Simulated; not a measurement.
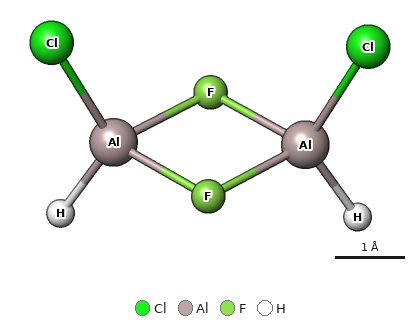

The starting structure (ball-and-stick view, seen at a tilt). Sticks mark near contacts. Bond lengths as drawn: Al–Cl 2.08 Å, Al–F 1.82 Å and Al–H 1.56 Å.

# Run report: Al$_{2}$H$_{2}$Cl$_{2}$F$_{2}$, molecular dynamics (part 1 of 2)

System: Al$_{2}$H$_{2}$Cl$_{2}$F$_{2}$.
Method: RKS BLYP/def2-SVP.

The geometry comes from this level: PBE0-D4/def2-TZVP.

**Input file**
```yaml
crystal:
  periodic: [false, false, false]
  atoms:
    - {symbol: Cl, position_ang: [0.366226, 2.258243, 1.760071]}
    - {symbol: Al, position_ang: [1.065313, 0.710961, 0.556989]}
    - {symbol: F, position_ang: [0.102717, 0.641829, -0.984324]}
    - {symbol: Al, position_ang: [-0.887782, -0.849321, -0.664148]}
    - {symbol: Cl, position_ang: [-2.857573, -0.317129, -0.255612]}
    - {symbol: F, position_ang: [0.097203, -0.797630, 0.863645]}
    - {symbol: H, position_ang: [2.568970, 0.384421, 0.307101]}
    - {symbol: H, position_ang: [-0.455084, -2.031366, -1.583711]}
basis:
  gaussian: {orbitals: def2-SVP}
hamiltonian: {xc: {name: BLYP}}
md: {timestep: 0.5 fs, n_steps: 50, ensemble: nve, temperature: 500, initial_velocities: maxwell_boltzmann, seed: 114}
```

Machine: 4 threads of Arm Neoverse V2, 23 GiB of memory available, shared host.

Launched with:
```bash
dft run in.yaml --threads 4 --pin off --events-out ev --progress --plain --max-ram 10444MiB
```

**Log**
```
Functional definition: BLYP
  name "BLYP"
  cite "Becke, Phys. Rev. A 38, 3098 (1988) doi:10.1103/PhysRevA.38.3098"
  cite "Lee, Yang & Parr, Phys. Rev. B 37, 785 (1988) doi:10.1103/PhysRevB.37.785"
  parameter beta = 0.0042
  parameter a = 0.04918
  parameter b = 0.132
  parameter c = 0.2533
  parameter d = 0.349
  exchange = b88_x(beta = beta)
  correlation = lyp_c(a = a, b = b, c = c, d = d)
1188 factors; their error is unknown
mean field evaluation 1: about -43693.7868 eV, gradient 4.7e1 eV
mean field evaluation 2: about -43688.3130 eV, gradient 7.9e1 eV
mean field evaluation 4: about -43697.6972 eV, gradient 2.0e0 eV
mean field evaluation 8: about -43697.6258 eV, gradient 1.8e-2 eV
mean field -43697.62581143 eV, -1605.8581292555 hartree, gradient 2.8e-5 eV, S^2 0.000000; 0 other end points of the search recorded, 0 dependent functions left out
the calculation of the forces begins
reference -43697.62619897 eV, -1605.8581434973 hartree; 40, 40 occupied and 70, 70 virtual orbitals, 1188 factors
md step     0: t =     0.00 fs  T =   500.0 K  F+E_penalty+E_count = -43697.62581143 eV  E_kin = 0.387780 eV  conserved = -43697.23803144 eV  (24 SCF iters)
these checks for a lower state are left out or cut short: starts, cluster_reference, orbital_swaps, neighbouring_geometries, increment
1188 factors; their error is unknown
mean field evaluation 16: about -43697.7072 eV, gradient 1.3e-3 eV
mean field -43697.62611822 eV, -1605.8581405297 hartree, gradient 2.0e-5 eV, S^2 0.000000; 0 other end points of the search recorded, 0 dependent functions left out
the calculation of the forces begins
reference -43697.62650597 eV, -1605.8581547795 hartree; 40, 40 occupied and 70, 70 virtual orbitals, 1188 factors
md step     1: t =     0.50 fs  T =   500.5 K  F+E_penalty+E_count = -43697.62611822 eV  E_kin = 0.388161 eV  conserved = -43697.23795688 eV  (29 SCF iters)
[... from here on the SCF iterations and repeated set-up lines of each step are left out, up to the last step ...]
md step     2: t =     1.00 fs  T =   489.4 K  F+E_penalty+E_count = -43697.61735882 eV  E_kin = 0.379532 eV  conserved = -43697.23782731 eV  (29 SCF iters)
md step     3: t =     1.50 fs  T =   468.9 K  F+E_penalty+E_count = -43697.60134728 eV  E_kin = 0.363677 eV  conserved = -43697.23767071 eV  (29 SCF iters)
md step     4: t =     2.00 fs  T =   442.1 K  F+E_penalty+E_count = -43697.58038405 eV  E_kin = 0.342874 eV  conserved = -43697.23750975 eV  (29 SCF iters)
md step     5: t =     2.50 fs  T =   412.0 K  F+E_penalty+E_count = -43697.55690166 eV  E_kin = 0.319542 eV  conserved = -43697.23735950 eV  (29 SCF iters)
md step     6: t =     3.00 fs  T =   381.6 K  F+E_penalty+E_count = -43697.53321109 eV  E_kin = 0.295981 eV  conserved = -43697.23722976 eV  (29 SCF iters)
md step     7: t =     3.50 fs  T =   353.6 K  F+E_penalty+E_count = -43697.51133592 eV  E_kin = 0.274210 eV  conserved = -43697.23712552 eV  (29 SCF iters)
md step     8: t =     4.00 fs  T =   329.9 K  F+E_penalty+E_count = -43697.49291773 eV  E_kin = 0.255868 eV  conserved = -43697.23704925 eV  (29 SCF iters)
md step     9: t =     4.50 fs  T =   312.2 K  F+E_penalty+E_count = -43697.47916655 eV  E_kin = 0.242165 eV  conserved = -43697.23700178 eV  (30 SCF iters)
md step    10: t =     5.00 fs  T =   301.5 K  F+E_penalty+E_count = -43697.47083816 eV  E_kin = 0.233855 eV  conserved = -43697.23698335 eV  (30 SCF iters)
md step    11: t =     5.50 fs  T =   298.1 K  F+E_penalty+E_count = -43697.46822400 eV  E_kin = 0.231230 eV  conserved = -43697.23699421 eV  (29 SCF iters)
md step    12: t =     6.00 fs  T =   301.9 K  F+E_penalty+E_count = -43697.47114571 eV  E_kin = 0.234111 eV  conserved = -43697.23703461 eV  (30 SCF iters)
md step    13: t =     6.50 fs  T =   311.8 K  F+E_penalty+E_count = -43697.47895282 eV  E_kin = 0.241848 eV  conserved = -43697.23710467 eV  (30 SCF iters)
md step    14: t =     7.00 fs  T =   326.6 K  F+E_penalty+E_count = -43697.49052697 eV  E_kin = 0.253323 eV  conserved = -43697.23720397 eV  (29 SCF iters)
md step    15: t =     7.50 fs  T =   344.2 K  F+E_penalty+E_count = -43697.50430074 eV  E_kin = 0.266971 eV  conserved = -43697.23732996 eV  (30 SCF iters)
md step    16: t =     8.00 fs  T =   362.1 K  F+E_penalty+E_count = -43697.51830883 eV  E_kin = 0.280831 eV  conserved = -43697.23747750 eV  (27 SCF iters)
md step    17: t =     8.50 fs  T =   377.3 K  F+E_penalty+E_count = -43697.53028849 eV  E_kin = 0.292653 eV  conserved = -43697.23763592 eV  (29 SCF iters)
md step    18: t =     9.00 fs  T =   386.9 K  F+E_penalty+E_count = -43697.53785786 eV  E_kin = 0.300069 eV  conserved = -43697.23778883 eV  (29 SCF iters)
md step    19: t =     9.50 fs  T =   387.9 K  F+E_penalty+E_count = -43697.53878754 eV  E_kin = 0.300875 eV  conserved = -43697.23791265 eV  (29 SCF iters)
md step    20: t =    10.00 fs  T =   378.3 K  F+E_penalty+E_count = -43697.53137317 eV  E_kin = 0.293395 eV  conserved = -43697.23797831 eV  (29 SCF iters)
md step    21: t =    10.50 fs  T =   357.1 K  F+E_penalty+E_count = -43697.51487811 eV  E_kin = 0.276921 eV  conserved = -43697.23795687 eV  (29 SCF iters)
md step    22: t =    11.00 fs  T =   325.1 K  F+E_penalty+E_count = -43697.48995856 eV  E_kin = 0.252131 eV  conserved = -43697.23782776 eV  (29 SCF iters)
md step    23: t =    11.50 fs  T =   285.4 K  F+E_penalty+E_count = -43697.45893203 eV  E_kin = 0.221337 eV  conserved = -43697.23759503 eV  (29 SCF iters)
md step    24: t =    12.00 fs  T =   242.9 K  F+E_penalty+E_count = -43697.42569377 eV  E_kin = 0.188403 eV  conserved = -43697.23729069 eV  (29 SCF iters)
md step    25: t =    12.50 fs  T =   204.0 K  F+E_penalty+E_count = -43697.39516967 eV  E_kin = 0.158190 eV  conserved = -43697.23697984 eV  (29 SCF iters)
md step    26: t =    13.00 fs  T =   174.8 K  F+E_penalty+E_count = -43697.37230284 eV  E_kin = 0.135560 eV  conserved = -43697.23674319 eV  (31 SCF iters)
md step    27: t =    13.50 fs  T =   160.1 K  F+E_penalty+E_count = -43697.36082088 eV  E_kin = 0.124172 eV  conserved = -43697.23664894 eV  (24 SCF iters)
md step    28: t =    14.00 fs  T =   161.8 K  F+E_penalty+E_count = -43697.36220118 eV  E_kin = 0.125476 eV  conserved = -43697.23672532 eV  (24 SCF iters)
md step    29: t =    14.50 fs  T =   178.3 K  F+E_penalty+E_count = -43697.37524706 eV  E_kin = 0.138300 eV  conserved = -43697.23694737 eV  (31 SCF iters)
md step    30: t =    15.00 fs  T =   205.3 K  F+E_penalty+E_count = -43697.39645874 eV  E_kin = 0.159209 eV  conserved = -43697.23724937 eV  (30 SCF iters)
md step    31: t =    15.50 fs  T =   236.6 K  F+E_penalty+E_count = -43697.42103240 eV  E_kin = 0.183481 eV  conserved = -43697.23755093 eV  (30 SCF iters)
md step    32: t =    16.00 fs  T =   266.0 K  F+E_penalty+E_count = -43697.44408615 eV  E_kin = 0.206300 eV  conserved = -43697.23778590 eV  (30 SCF iters)
md step    33: t =    16.50 fs  T =   288.5 K  F+E_penalty+E_count = -43697.46168886 eV  E_kin = 0.223769 eV  conserved = -43697.23792010 eV  (29 SCF iters)
md step    34: t =    17.00 fs  T =   301.1 K  F+E_penalty+E_count = -43697.47143654 eV  E_kin = 0.233489 eV  conserved = -43697.23794781 eV  (29 SCF iters)
md step    35: t =    17.50 fs  T =   302.6 K  F+E_penalty+E_count = -43697.47256486 eV  E_kin = 0.234677 eV  conserved = -43697.23788811 eV  (28 SCF iters)
md step    36: t =    18.00 fs  T =   293.9 K  F+E_penalty+E_count = -43697.46570503 eV  E_kin = 0.227936 eV  conserved = -43697.23776890 eV  (29 SCF iters)
md step    37: t =    18.50 fs  T =   277.0 K  F+E_penalty+E_count = -43697.45247551 eV  E_kin = 0.214856 eV  conserved = -43697.23761904 eV  (30 SCF iters)
md step    38: t =    19.00 fs  T =   254.8 K  F+E_penalty+E_count = -43697.43504782 eV  E_kin = 0.197586 eV  conserved = -43697.23746152 eV  (30 SCF iters)
md step    39: t =    19.50 fs  T =   230.1 K  F+E_penalty+E_count = -43697.41577931 eV  E_kin = 0.178467 eV  conserved = -43697.23731281 eV  (30 SCF iters)
md step    40: t =    20.00 fs  T =   206.0 K  F+E_penalty+E_count = -43697.39694160 eV  E_kin = 0.159758 eV  conserved = -43697.23718364 eV  (30 SCF iters)
md step    41: t =    20.50 fs  T =   185.0 K  F+E_penalty+E_count = -43697.38054065 eV  E_kin = 0.143461 eV  conserved = -43697.23707954 eV  (30 SCF iters)
md step    42: t =    21.00 fs  T =   169.2 K  F+E_penalty+E_count = -43697.36821228 eV  E_kin = 0.131209 eV  conserved = -43697.23700333 eV  (30 SCF iters)
md step    43: t =    21.50 fs  T =   160.2 K  F+E_penalty+E_count = -43697.36116641 eV  E_kin = 0.124211 eV  conserved = -43697.23695591 eV  (31 SCF iters)
md step    44: t =    22.00 fs  T =   158.9 K  F+E_penalty+E_count = -43697.36016177 eV  E_kin = 0.123224 eV  conserved = -43697.23693732 eV  (24 SCF iters)
md step    45: t =    22.50 fs  T =   165.7 K  F+E_penalty+E_count = -43697.36549608 eV  E_kin = 0.128548 eV  conserved = -43697.23694779 eV  (31 SCF iters)
md step    46: t =    23.00 fs  T =   180.5 K  F+E_penalty+E_count = -43697.37700129 eV  E_kin = 0.140014 eV  conserved = -43697.23698741 eV  (31 SCF iters)
md step    47: t =    23.50 fs  T =   202.4 K  F+E_penalty+E_count = -43697.39404282 eV  E_kin = 0.156987 eV  conserved = -43697.23705628 eV  (31 SCF iters)
md step    48: t =    24.00 fs  T =   230.0 K  F+E_penalty+E_count = -43697.41552345 eV  E_kin = 0.178370 eV  conserved = -43697.23715381 eV  (31 SCF iters)
md step    49: t =    24.50 fs  T =   261.3 K  F+E_penalty+E_count = -43697.43990064 eV  E_kin = 0.202623 eV  conserved = -43697.23727808 eV  (30 SCF iters)
these checks for a lower state are left out or cut short: starts, cluster_reference, orbital_swaps, neighbouring_geometries, increment
1188 factors; their error is unknown
mean field -43697.46522997 eV, -1605.8522279955 hartree, gradient 2.1e-5 eV, S^2 0.000000; 0 other end points of the search recorded, 0 dependent functions left out
the calculation of the forces begins
reference -43697.46562353 eV, -1605.8522424586 hartree; 40, 40 occupied and 70, 70 virtual orbitals, 1188 factors
1188 factors; their error is unknown
mean field -43697.46522997 eV, -1605.8522279955 hartree, gradient 2.1e-5 eV, S^2 0.000000; 1 other end points of the search recorded, 0 dependent functions left out
the calculation of the forces begins
reference -43697.46562353 eV, -1605.8522424586 hartree; 40, 40 occupied and 70, 70 virtual orbitals, 1188 factors
md step    50: t =    25.00 fs  T =   293.7 K  F+E_penalty+E_count = -43697.46522997 eV  E_kin = 0.227806 eV  conserved = -43697.23742429 eV  (26 SCF iters)
```

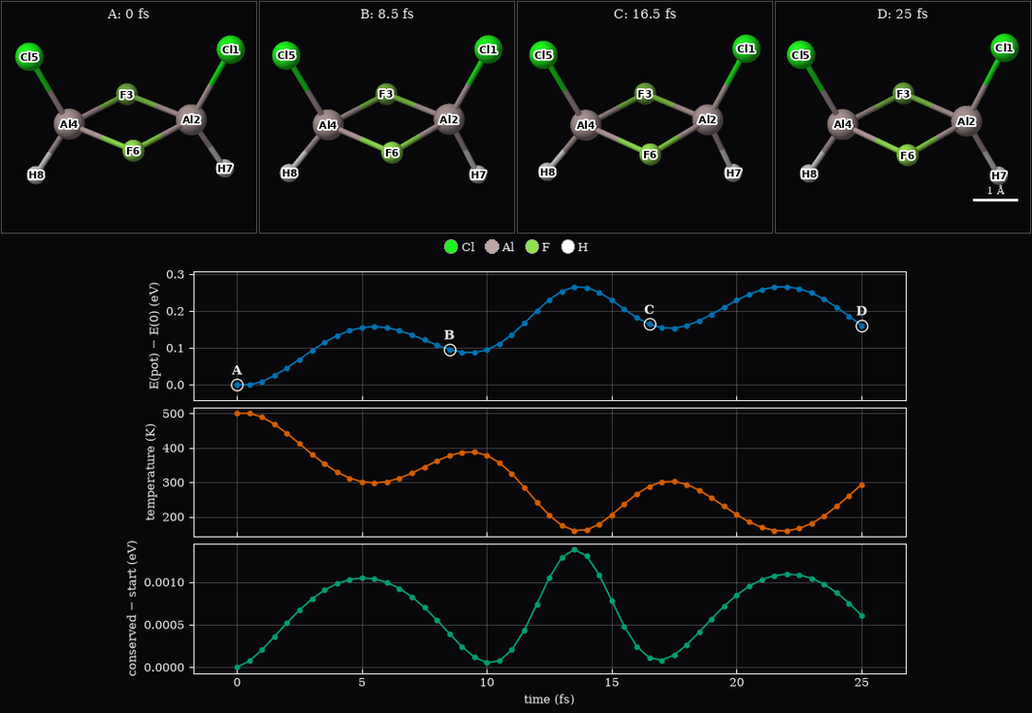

Frames of the molecular dynamics (ball-and-stick, seen at a tilt) above the curves, on which the letters mark them. The trajectory kept here has 51 frames over 25 fs. The temperature starts at 500 K, ranges from 159 to 500 K and averages 221 K over the second half. The potential energy ends 0.161 eV above its first value. The conserved quantity stays within 0.0014 eV. After an unweighted best fit of the last frame on the first, the root-mean-square displacement is 0.10 Å.

```
Total energy: -43697.46562353 eV, -1605.8522424586 hartree
Atom 0 at     0.350810     2.293128     1.741284 Å, force     0.048152     0.039260     0.106772 eV/Å
Atom 1 at     1.097762     0.695087     0.593249 Å, force     1.009117    -0.484004    -0.192647 eV/Å
Atom 2 at     0.175062     0.711884    -1.036071 Å, force    -0.263521    -0.751738     0.663589 eV/Å
Atom 3 at    -0.861755    -0.847993    -0.721250 Å, force    -0.795087     0.274210     0.425402 eV/Å
Atom 4 at    -2.947067    -0.323130    -0.224754 Å, force     1.220817    -0.295649    -0.314069 eV/Å
Atom 5 at     0.130342    -0.896874     0.930617 Å, force    -0.207834     0.726283    -1.114831 eV/Å
Atom 6 at     2.666912     0.247300     0.314510 Å, force    -0.932980     0.369389     0.235643 eV/Å
Atom 7 at    -0.416856    -1.970549    -1.744706 Å, force    -0.078664     0.122250     0.190142 eV/Å
Dipole moment:     0.263307    -0.180162    -0.145338 e Å
```

**Trajectory as extended XYZ (Å, eV, eV/Å), 25 of the 51 frames kept, from step=0 to step=50**
```
8
Properties=species:S:1:pos:R:3:forces:R:3 step=0 time_fs=0.0 energy=-43697.62581 temperature=500.0
Cl    0.3662    2.2582    1.7601   -0.1530   0.4382   0.3410
Al    1.0653    0.7110    0.5570    0.7329   0.2162   0.1706
F     0.1027    0.6418   -0.9843    0.0311   0.4400  -0.6124
Al   -0.8878   -0.8493   -0.6641   -0.2648  -0.5806  -0.4536
Cl   -2.8576   -0.3171   -0.2556   -0.5574   0.1152   0.0882
F     0.0972   -0.7976    0.8636    0.0278  -0.4860   0.5769
H     2.5690    0.3844    0.3071    0.1422  -0.0311  -0.0237
H    -0.4551   -2.0314   -1.5837    0.0412  -0.1119  -0.0869
8
Properties=species:S:1:pos:R:3:forces:R:3 step=2 time_fs=1.0 energy=-43697.61736 temperature=489.4
Cl    0.3661    2.2578    1.7579   -0.1627   0.4828   0.3723
Al    1.0609    0.7119    0.5578    1.4294   0.0015   0.0908
F     0.1068    0.6443   -0.9840    0.0008   0.4230  -0.6293
Al   -0.8816   -0.8475   -0.6666   -0.4640  -0.6456  -0.4358
Cl   -2.8631   -0.3170   -0.2539   -0.3617   0.0779   0.0552
F     0.0998   -0.8016    0.8680   -0.0085  -0.4450   0.4835
H     2.6060    0.3512    0.2935   -0.4777   0.1404   0.0921
H    -0.4684   -2.0363   -1.5964    0.0443  -0.0350  -0.0287
8
Properties=species:S:1:pos:R:3:forces:R:3 step=4 time_fs=2.0 energy=-43697.58038 temperature=442.1
Cl    0.3660    2.2575    1.7559   -0.1720   0.5249   0.4020
Al    1.0570    0.7129    0.5586    1.9501  -0.1911   0.0331
F     0.1109    0.6470   -0.9840   -0.0290   0.3991  -0.6390
Al   -0.8755   -0.8458   -0.6693   -0.6472  -0.7105  -0.4192
Cl   -2.8687   -0.3169   -0.2523   -0.1744   0.0429   0.0232
F     0.1024   -0.8057    0.8727   -0.0424  -0.3974   0.3834
H     2.6385    0.3194    0.2808   -0.9323   0.2862   0.1832
H    -0.4812   -2.0416   -1.6094    0.0472   0.0459   0.0332
8
Properties=species:S:1:pos:R:3:forces:R:3 step=6 time_fs=3.0 energy=-43697.53321 temperature=381.6
Cl    0.3658    2.2574    1.7539   -0.1804   0.5629   0.4291
Al    1.0538    0.7138    0.5594    2.2990  -0.3537  -0.0017
F     0.1149    0.6499   -0.9843   -0.0588   0.3682  -0.6408
Al   -0.8697   -0.8445   -0.6721   -0.8147  -0.7635  -0.3956
Cl   -2.8744   -0.3167   -0.2506    0.0029   0.0101  -0.0075
F     0.1050   -0.8101    0.8775   -0.0749  -0.3440   0.2776
H     2.6621    0.2902    0.2699   -1.2258   0.4000   0.2482
H    -0.4937   -2.0465   -1.6221    0.0527   0.1201   0.0907
```

Time and hardware: the run behind this (8 atoms in its input) needed 64 s (wall time) on 4 threads of Arm Neoverse V2. The machine was shared, and the program was a development build.
